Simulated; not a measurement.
# SiO2: band edges, effective masses and transport, part 2 of 4

Aim: where do the bands of SiO2 have their extrema, how heavy are electrons and holes, and what Seebeck coefficient follows?

DFT PBEsol, scalar-relativistic, plane waves, PAW; PAW set soft_1.

So far, gap on the ground-state mesh (eV): step 2 (a first look on a coarse mesh) 5.70; step 3 (relaxing cell and atoms, k-mesh 6×6×6, smearing width 0.02 eV) 5.62. The relaxed cell has a, b, c = 4.732, 9.481, 14.782 Å (conventional setting).

## (4) Tight relaxation

The runs that follow take small differences, which need a base closer to rest than an ordinary relaxation gives.

input.yaml

```yaml
crystal:
  lattice:
    - [0.0, 4.7404924977, 7.3908320802]
    - [2.3659058026, 0.0, 7.3908320802]
    - [2.3659058026, 4.7404924977, 0.0]
  atoms:
    - { symbol: Si, position: [0.5631028723, 0.5631028723, 0.9368971277] }
    - { symbol: Si, position: [0.3131028723, 0.3131028723, 0.6868971277] }
    - { symbol: Si, position: [0.6868971277, 0.6868971277, 0.3131028723] }
    - { symbol: Si, position: [0.9368971277, 0.9368971277, 0.5631028723] }
    - { symbol: O, position: [0.625, 0.125, 0.625] }
    - { symbol: O, position: [0.625, 0.625, 0.125] }
    - { symbol: O, position: [0.625, 0.625, 0.625] }
    - { symbol: O, position: [0.125, 0.625, 0.625] }
    - { symbol: O, position: [0.1856751346, 0.8143248654, 0.1856751346] }
    - { symbol: O, position: [0.8143248654, 0.1856751346, 0.8143248654] }
    - { symbol: O, position: [0.4356751346, 0.0643248654, 0.4356751346] }
    - { symbol: O, position: [0.0643248654, 0.4356751346, 0.0643248654] }
kpoints:
  mp_grid: { grid: [6, 6, 6] }
hamiltonian:
  xc: pbesol
  pseudopotentials: { kind: paw, paw: { folder: soft_1 }, xc_functional: pbe }
scf:
  occupations: { method: fixed }
output:
  forces: true
  stress: true
  eigenvalues: true
basis:
  ecutwfc: 600.0
relax:
  adjacent_minimum: "off"
  f_tol: 0.001
  max_steps: 60
  cell: { stress_tol: 0.01 }
```

Launch:

```bash
dft run input.yaml --threads 4 --pin off --max-ram 10240MiB --backend cpu --events-out ev --progress --plain --runs-dir out
```

Numbers of over 12 decimals in the logs are rounded to 6 here.

Output:

```text
[...]
Crystal: 12 atoms, lattice volume = 165.785 Å³
Basis set: ecut = 600 eV, 5543 PW (Γ), exchange–correlation on 144×128×90 points (8 copies of the dense FFT grid, shifted against one another)
Bands: 44, of which v1, the nominal top of the filled ones, is band 32 counted from 1 (31 counted from 0)
Symmetry: 8 space group operations
[...]
k-points: 46 of 216
[...]
- { symbol: O, position: [0.625, 0.125000, 0.625] }
    - { symbol: O, position: [0.625, 0.625, 0.125] }
    - { symbol: O, position: [0.625, 0.625, 0.625] }
    - { symbol: O, position: [0.125, 0.625, 0.625] }
    - { symbol: O, position: [0.185678, 0.814322, 0.185678] }
    - { symbol: O, position: [0.814322, 0.185678, 0.814322] }
    - { symbol: O, position: [0.435678, 0.064322, 0.435678] }
    - { symbol: O, position: [0.064322, 0.435678, 0.064322] }
[key lines of the parts left out:]
SCF converged after 6 iterations
Free energy (F): -6986.408055 eV
Fermi energy:    1.592914 eV
P = ⅓ Tr σ = 0.0000 GPa (0.000 kbar)
```

It took 30 s on 4 threads of Arm Neoverse V2, shared host; peak memory 0.94 GiB.

Little changed from the start: no atom moved by 0.005 Å and no cell edge by 0.1 %.

This step gave:

- pressure: 2.20e-5 GPa
- gap on the ground-state mesh: 5.625 eV
- direct gap on the ground-state mesh: 5.625 eV

## (5) Bands over the whole zone

A mesh of 8×8×8 points at fixed density shows where the extrema lie and feeds the interpolation.

input.yaml

```yaml
crystal:
  lattice:
    - [0.0, 4.7405545703, 7.3906779622]
    - [2.3659209762, 0.0, 7.3906779622]
    - [2.3659209762, 4.7405545703, 0.0]
  atoms:
    - { symbol: Si, position: [0.5630972222, 0.5630972222, 0.9369027778] }
    - { symbol: Si, position: [0.3130972222, 0.3130972222, 0.6869027778] }
    - { symbol: Si, position: [0.6869027778, 0.6869027778, 0.3130972222] }
    - { symbol: Si, position: [0.9369027778, 0.9369027778, 0.5630972222] }
    - { symbol: O, position: [0.625, 0.125, 0.625] }
    - { symbol: O, position: [0.625, 0.625, 0.125] }
    - { symbol: O, position: [0.625, 0.625, 0.625] }
    - { symbol: O, position: [0.125, 0.625, 0.625] }
    - { symbol: O, position: [0.1856783001, 0.8143216999, 0.1856783001] }
    - { symbol: O, position: [0.8143216999, 0.1856783001, 0.8143216999] }
    - { symbol: O, position: [0.4356783001, 0.0643216999, 0.4356783001] }
    - { symbol: O, position: [0.0643216999, 0.4356783001, 0.0643216999] }
kpoints:
  mp_grid: { grid: [6, 6, 6] }
  band_path:
    path:
      - [[0.0, 0.0, 0.0], [0.5, 0.0, 0.5], [1.0, 0.5, 0.5], [0.5, 0.5, 0.0], [0.0, 0.0, 0.0], [0.0, 0.33789005, 0.33789005]]
      - [[1.0, 0.66210995, 0.66210995], [1.0, 0.5, 0.5]]
      - [[0.5, 0.0, 0.5], [0.5, 0.2133491, 0.7133491]]
      - [[0.5, 0.7866509, 0.2866509], [0.5, 0.5, 0.0]]
    npoints: 8
hamiltonian:
  xc: pbesol
  pseudopotentials: { kind: paw, paw: { folder: soft_1 }, xc_functional: pbe }
scf:
  occupations: { method: gaussian, width: 0.01 }
  n_extra_bands: 18
output:
  eigenvalues: true
  boltztrap: { nscf_kmesh: [8, 8, 8] }
basis:
  ecutwfc: 600.0
checkpoint:
  read: start.run
  write: ck
  compress: false
  write_wavefunctions: false
  write_every: 100000
```

Output:

```text
Warning: checkpoint.read: basis.xc_grid differs: saved 2, current 1 (points along each axis for each point of the dense box; where the key is left out runs that use forces, runs that use the stress, dielectric runs by a finite field, finite-displacement phonons, runs of phonons.displacement_patterns under a GGA or a meta-GGA, phonons by method: dfpt, dielectric runs by the response, runs on support functions, runs on [...]
[...]
Crystal: 12 atoms, lattice volume = 165.784 Å³
Basis set: ecut = 600 eV, 5543 PW (Γ)
Bands: 50, of which v1, the nominal top of the filled ones, is band 32 counted from 1 (31 counted from 0)
Symmetry: 8 space group operations
[...]
k-points: 46 of 216
[...]
SCF iter   3: F=-6986.408291 eV  HF=-6986.408291 eV  |F-HF|=1.14e-10  |Δ(HF+E_count)|=  8.86e-10  Δρ=9.66e-7  dr2=8.60e-10  ethr=6.89e-12  ⟨swp⟩=1.0  Hψ=6015  notcnv=0
SCF 1 converged in 3 iterations: F = -6986.408291 eV  dr2 = 8.60e-10
[...]
NSCF: frozen V_eff on 68 k-points
[...]
SCF converged after 3 iterations
Free energy (F): -6986.408291 eV
[...]
Internal energy: -6986.408291 eV  (E = F + TS)
E sigma→0 (E₀):  -6986.408291 eV
Fermi energy:    4.405233 eV
[...]
--- Band table (eV; the first three rows and the last of 46) ---
  k-point 0: bands = [... 28 lower, 0.9927, 1.1616, 1.5616, 1.5929, 7.2175, 9.7529, 9.7998, 10.1535, ... 14 higher]
  k-point 1: bands = [... 28 lower, 0.9167, 1.1751, 1.4449, 1.5141, 7.6715, 9.9926, 10.0990, 10.2105, ... 14 higher]
  k-point 2: bands = [... 28 lower, 0.8865, 1.1979, 1.3123, 1.3435, 8.7285, 10.2808, 10.5355, 10.7377, ... 14 higher]
  k-point 45: bands = [... 28 lower, 0.9775, 0.9775, 1.4404, 1.4404, 8.3698, 8.3698, 10.2344, 10.2344, ... 14 higher]
```

The job ended after 24 s (4 threads; peak memory 0.94 GiB; 96 s of CPU time).

Numbers from this step:

```
free energy : -6986.4083 eV
```

Electronic bands along the path, in eV, zero at the Fermi level of the run; v1 is the highest filled band, c1 the lowest empty one:

```
     point     v4     v3     v2     v1    c1    c2    c3    c4
         Γ  -3.41  -3.24  -2.84  -2.81  2.81  5.35  5.39  5.75
         Y  -3.67  -3.67  -3.07  -3.07  4.93  4.93  6.58  6.58
         T  -3.69  -3.69  -2.93  -2.93  5.20  5.20  6.16  6.16
         Z  -3.43  -3.43  -2.96  -2.96  3.96  3.96  5.83  5.83
         Γ  -3.41  -3.24  -2.84  -2.81  2.81  5.35  5.39  5.75
        Σ0  -3.71  -3.54  -3.20  -2.95  5.61  5.90  6.14  6.23
jump to U0  -3.71  -3.54  -3.20  -2.95  5.61  5.90  6.14  6.23
         T  -3.69  -3.69  -2.93  -2.93  5.20  5.20  6.16  6.16
 jump to Y  -3.67  -3.67  -3.07  -3.07  4.93  4.93  6.58  6.58
        C0  -3.50  -3.50  -3.09  -3.09  5.70  5.70  6.30  6.30
jump to A0  -3.50  -3.50  -3.09  -3.09  5.70  5.70  6.30  6.30
         Z  -3.43  -3.43  -2.96  -2.96  3.96  3.96  5.83  5.83
```

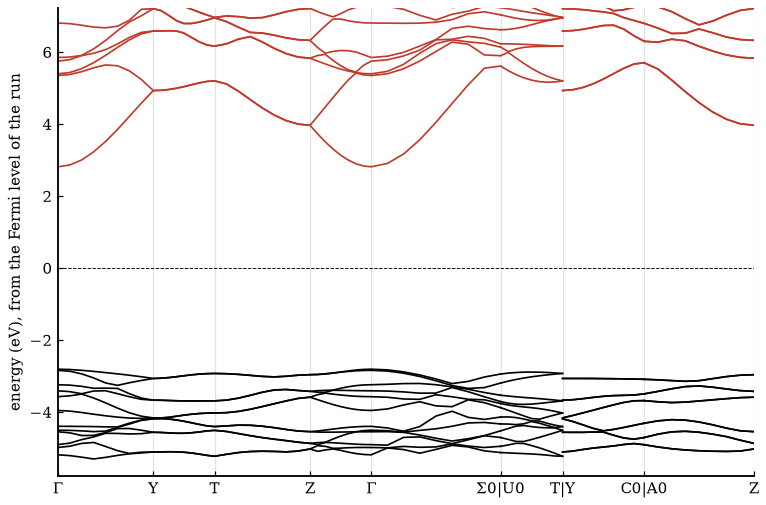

Electronic bands along the path; lines of filled and empty bands in two colours.

On this path the gap is direct, 5.62 eV, with the valence top at Γ and the conduction bottom at Γ.

## (6) Search between mesh points

An extremum need not lie on a mesh point. Small steps around each candidate give slope and curvature, and a Newton step moves towards the true extremum.

input.yaml, the sections that differ from step 5:

```yaml
kpoints:
  mp_grid: { grid: [6, 6, 6] }
output:
  eigenvalues: true
  eigenstates:
    kpoints:
      - [0.0, 0.375, -0.5]
      - [0.0, 0.411330194, -0.463669806]
      - [0.072794176, 0.375, -0.427205824]
      - [0.113488476, 0.488488476, -0.5]
      - [0.051473255, 0.400689327, -0.422837418]
      - [-0.051473255, 0.400689327, -0.525783929]
      - [0.080248471, 0.480937797, -0.474310673]
      - [-0.080248471, 0.320440856, -0.474310673]
      - [0.131721726, 0.455248471, -0.448526745]
      - [-0.028775215, 0.294751529, -0.448526745]
      - [0.0, 0.338669806, -0.536330194]
      - [-0.072794176, 0.375, -0.572794176]
      - [-0.113488476, 0.261511524, -0.5]
      - [-0.051473255, 0.349310673, -0.577162582]
      - [0.051473255, 0.349310673, -0.474216071]
      - [-0.080248471, 0.269062203, -0.525689327]
      - [0.080248471, 0.429559144, -0.525689327]
      - [-0.131721726, 0.294751529, -0.551473255]
      - [0.028775215, 0.455248471, -0.551473255]
# crystal, hamiltonian, scf, basis, checkpoint: as in step 5
```

Output:

```text
[...]
Crystal: 12 atoms, lattice volume = 165.784 Å³
Basis set: ecut = 600 eV, 5543 PW (Γ)
Bands: 50, of which v1, the nominal top of the filled ones, is band 32 counted from 1 (31 counted from 0)
Symmetry: 8 space group operations
[...]
k-points: 46 of 216
[...]
SCF iter   3: F=-6986.408291 eV  HF=-6986.408291 eV  |F-HF|=1.14e-10  |Δ(HF+E_count)|=  8.86e-10  Δρ=9.66e-7  dr2=8.60e-10  ethr=6.89e-12  ⟨swp⟩=1.0  Hψ=6015  notcnv=0
SCF 1 converged in 3 iterations: F = -6986.408291 eV  dr2 = 8.60e-10
[...]
SCF converged after 3 iterations
Free energy (F): -6986.408291 eV
[...]
Internal energy: -6986.408291 eV  (E = F + TS)
E sigma→0 (E₀):  -6986.408291 eV
Fermi energy:    4.405233 eV
[...]
--- Band table (eV; the first three rows and the last of 46) ---
  k-point 0: bands = [... 28 lower, 0.9927, 1.1616, 1.5616, 1.5929, 7.2175, 9.7529, 9.7998, 10.1535, ... 14 higher]
  k-point 1: bands = [... 28 lower, 0.9167, 1.1751, 1.4449, 1.5141, 7.6715, 9.9926, 10.0990, 10.2105, ... 14 higher]
  k-point 2: bands = [... 28 lower, 0.8865, 1.1979, 1.3123, 1.3435, 8.7285, 10.2808, 10.5355, 10.7377, ... 14 higher]
  k-point 45: bands = [... 28 lower, 0.9775, 0.9775, 1.4404, 1.4404, 8.3698, 8.3698, 10.2344, 10.2344, ... 14 higher]
```

Elapsed: 9.8 s, on 4 threads; peak memory 0.92 GiB.

## (7) Search between mesh points

input.yaml, the sections that differ from step 6:

```yaml
output:
  eigenvalues: true
  eigenstates:
    kpoints:
      - [0.016244799, 0.444305844, -0.601484746]
      - [0.016244799, 0.456415909, -0.589374681]
      - [0.040509524, 0.444305844, -0.577220021]
      - [0.054074291, 0.482135336, -0.601484746]
      - [0.033402551, 0.452868953, -0.575763885]
      - [-0.000912953, 0.452868953, -0.610079389]
      - [0.042994289, 0.479618443, -0.592921637]
      - [-0.010504691, 0.426119463, -0.592921637]
      - [0.060152041, 0.471055335, -0.584326994]
      - [0.006653061, 0.417556354, -0.584326994]
      - [0.016244799, 0.43219578, -0.613594811]
      - [-0.008019926, 0.444305844, -0.625749471]
      - [-0.021584693, 0.406476352, -0.601484746]
      - [-0.000912953, 0.435742735, -0.627205607]
      - [0.033402551, 0.435742735, -0.592890103]
      - [-0.010504691, 0.408993245, -0.610047855]
      - [0.042994289, 0.462492226, -0.610047855]
      - [-0.027662443, 0.417556354, -0.618642498]
      - [0.025836538, 0.471055335, -0.618642498]
# crystal, kpoints, hamiltonian, scf, basis, checkpoint: as in step 6
```

Output:

```text
[...]
Crystal: 12 atoms, lattice volume = 165.784 Å³
Basis set: ecut = 600 eV, 5543 PW (Γ)
Bands: 50, of which v1, the nominal top of the filled ones, is band 32 counted from 1 (31 counted from 0)
Symmetry: 8 space group operations
[...]
k-points: 46 of 216
[...]
--- Band table (eV; the first three rows and the last of 46) ---
  k-point 0: bands = [... 28 lower, 0.9927, 1.1616, 1.5616, 1.5929, 7.2175, 9.7529, 9.7998, 10.1535, ... 14 higher]
  k-point 1: bands = [... 28 lower, 0.9167, 1.1751, 1.4449, 1.5141, 7.6715, 9.9926, 10.0990, 10.2105, ... 14 higher]
  k-point 2: bands = [... 28 lower, 0.8865, 1.1979, 1.3123, 1.3435, 8.7285, 10.2808, 10.5355, 10.7377, ... 14 higher]
  k-point 45: bands = [... 28 lower, 0.9775, 0.9775, 1.4404, 1.4404, 8.3698, 8.3698, 10.2344, 10.2344, ... 14 higher]
[key lines of the parts left out:]
SCF converged after 3 iterations
Free energy (F): -6986.408291 eV
Fermi energy:    4.405233 eV
```

Run time: 9.7 s. Hardware: 4 threads; peak memory 0.92 GiB; 38 s of CPU time.

## (8) Curvature at the band edges

The curvature is taken from levels at small steps around each extremum, in 13 directions and at two step lengths.

input.yaml, the sections that differ from step 7:

```yaml
output:
  eigenvalues: true
  eigenstates:
    kpoints:
      - [0.0, 0.0, 0.0]
      - [0.0, 0.003012384, 0.003012384]
      - [0.006035862, 0.0, 0.006035862]
      - [0.009410103, 0.009410103, 0.0]
      - [0.004267999, 0.002130077, 0.006398076]
      - [-0.004267999, 0.002130077, -0.002137921]
      - [0.006653948, 0.008784025, 0.002130077]
      - [-0.006653948, -0.004523871, 0.002130077]
      [... 151 more points cut here ...]
# crystal, kpoints, hamiltonian, scf, basis, checkpoint: as in step 7
```

Output:

```text
[...]
Crystal: 12 atoms, lattice volume = 165.784 Å³
Basis set: ecut = 600 eV, 5543 PW (Γ)
Bands: 50, of which v1, the nominal top of the filled ones, is band 32 counted from 1 (31 counted from 0)
Symmetry: 8 space group operations
[...]
k-points: 46 of 216
[...]
SCF iter   3: F=-6986.408291 eV  HF=-6986.408291 eV  |F-HF|=1.14e-10  |Δ(HF+E_count)|=  8.86e-10  Δρ=9.66e-7  dr2=8.60e-10  ethr=6.89e-12  ⟨swp⟩=1.0  Hψ=6015  notcnv=0
SCF 1 converged in 3 iterations: F = -6986.408291 eV  dr2 = 8.60e-10
[...]
SCF converged after 3 iterations
Free energy (F): -6986.408291 eV
[...]
Internal energy: -6986.408291 eV  (E = F + TS)
E sigma→0 (E₀):  -6986.408291 eV
Fermi energy:    4.405233 eV
[...]
--- Band table (eV; the first three rows and the last of 46) ---
  k-point 0: bands = [... 28 lower, 0.9927, 1.1616, 1.5616, 1.5929, 7.2175, 9.7529, 9.7998, 10.1535, ... 14 higher]
  k-point 1: bands = [... 28 lower, 0.9167, 1.1751, 1.4449, 1.5141, 7.6715, 9.9926, 10.0990, 10.2105, ... 14 higher]
  k-point 2: bands = [... 28 lower, 0.8865, 1.1979, 1.3123, 1.3435, 8.7285, 10.2808, 10.5355, 10.7377, ... 14 higher]
  k-point 45: bands = [... 28 lower, 0.9775, 0.9775, 1.4404, 1.4404, 8.3698, 8.3698, 10.2344, 10.2344, ... 14 higher]
```

It took 32 s on 4 threads; peak memory 1.3 GiB; 2.1 min of CPU time.

This step gave:

- gap: 5.625 eV
- least direct gap at the extrema: 5.625 eV

Principal masses from central differences at 0.008 and 0.03 1/Å; none where several bands meet, where no mass tensor could be fitted or where the gap at the point is too small for a parabola; none for the valence maximum, since another band lies close below it and the curvature changes within a few kT or between the two step lengths. Band extrema:

```
      band           point        k1      k2      k3  valleys in the zone  degeneracy  E - E_VBM (eV)  direct gap there (eV)  m1 (m_e)  m2 (m_e)  m3 (m_e)  DOS mass of one valley (m_e)  conductivity mass (m_e)  non-parabolicity (1/eV)
conduction               Γ         0       0       0                    1           1           5.625                  5.625      0.51     0.514     0.535                          0.52                    0.519                        -
   valence               Γ         0       0       0                    1           1               0                  5.625         -         -         -                             -                        -                        -
   valence  (0,0.42,-0.58)  -5.00e-4  0.4162  0.4179                    2           1         -0.0794                  8.116      2.82      3.54      3.68                          3.32                      3.3                        -
```

Cartesian directions of the cell. Directional masses, by row:

```
      band           point  branch from the edge  offset from the edge (eV)  m along 100 (m_e)  m along 010 (m_e)  m along 001 (m_e)  m along 110 (m_e)  m along 101 (m_e)  m along 011 (m_e)  m along 111 (m_e)
conduction               Γ                     1                          0              0.514              0.536              0.511              0.524              0.512              0.522              0.519
   valence               Γ                     1                          0                2.5               3.02               1.81               2.77                2.1               2.27               2.35
   valence               Γ                     2                     0.0313               2.36               1.02               3.02               1.42               2.65               1.52               1.72
   valence  (0,0.42,-0.58)                     1                          0               3.68               3.52               2.81                3.6                3.2               3.14               3.31
```

The refined gap is 5.625 eV, within a few meV of the value on the ground-state mesh.

(Continued in part 3 of 4.)

[Launcher and loader lines and one remark on files are left out of these logs.]

[Logs are printed without paths, hosts, clocks, repeated set-up lines and the standing remarks that a program may print on its own settings, such as how far it seeks lower states.]

[Hosts, paths, dates, database ids (printed as entryN), source tags and the programs' standing remarks are cut or masked in the printed files.]
